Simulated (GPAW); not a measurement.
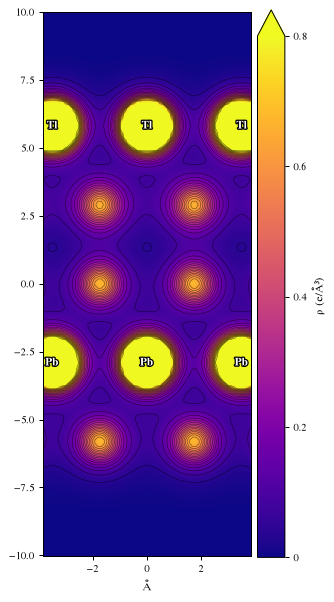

The picture shows: Tl3Pb2 (slab). Valence electron density on the (010) plane of the calculation cell, a cut from vacuum to vacuum.

Level of theory: GPAW 26.7.0, GPAW Kohn-Sham DFT of a periodic cell, PBE, GPAW PAW data sets (gpaw-data 1.2.1).

In a PAW calculation such maps are meaningful between the atoms, not at the nuclei.

> What do the fields say about this system?

- Atoms in the plane: Pb and Tl.
- Tl–Tl (3.49 Å): ρ is about 0.11 e/Å³ halfway.
- Pb–Pb (3.49 Å): ρ at the midpoint is about 0.12 e/Å³.
- The density dies away to nearly zero in the vacuum.

A run of the PBE single point behind this (5 atoms in its input) took 53 s on one thread of Intel Xeon 6975P-C (Granite Rapids). The host was shared with other jobs.
